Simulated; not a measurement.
# WSe₂: from ε₂ to the dielectric constant ε∞

WSe₂ (space group P6₃/mmc, No. 194), a = 3.290 Å and c = 12.970 Å. The run used LDA, from independent transitions between the bands, on a mesh of 9 × 9 × 2 k-points with the bands interpolated in between, with Gaussian lines of 0.17 eV full width. The field points across the optic axis.

By the Kramers–Kronig relation, ε₂ at all energies fixes ε₁ at zero, which with the ions held still is ε∞.

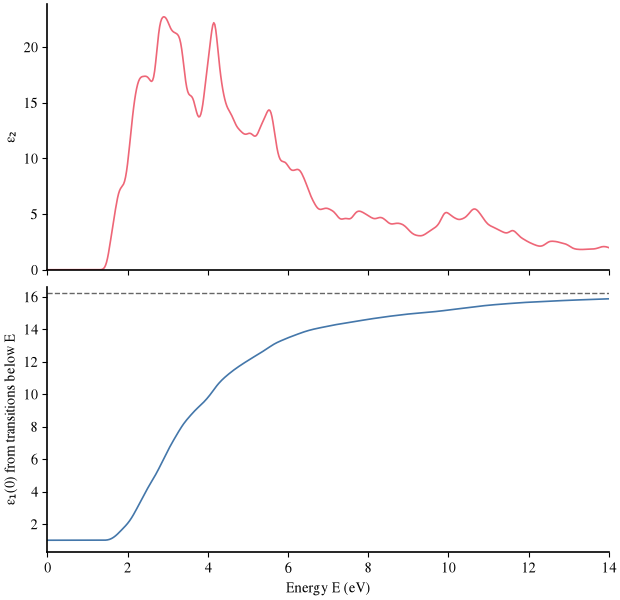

The lower curve adds up the transitions by ε₁(0) = 1 + (2/π) ∫ ε₂(E)/E dE, from zero to the energy on the axis. The dashed line marks where the run's own curve of ε₁ starts, 16.24. Half of what exceeds 1 is reached at 3.5 eV; transitions above 8 eV add 1.64. The integral ends at 15.87, so a small part comes from transitions beyond the plot. Weighted with E instead of 1/E, the same integral counts electrons: up to 14 eV it comes to 15.4 electrons for each WSe₂.

Local fields, left out here, as a rule lower ε∞. Two errors of the gap work against each other: LDA as a rule makes it too small, and leaving out spin–orbit coupling, which is sizeable for W, as a rule makes it too large.

Unless a measurement is named, the values are calculated.

Cost of the run (SCF, optical response and bands, LDA, WSe2, 6 atoms, k-mesh 8×8×2, cutoff 420 eV, dense mesh 9×9×2): 62 s of wall time on 4 threads of Intel Xeon Platinum 8375C at 2.90GHz (Ice Lake), shared host.
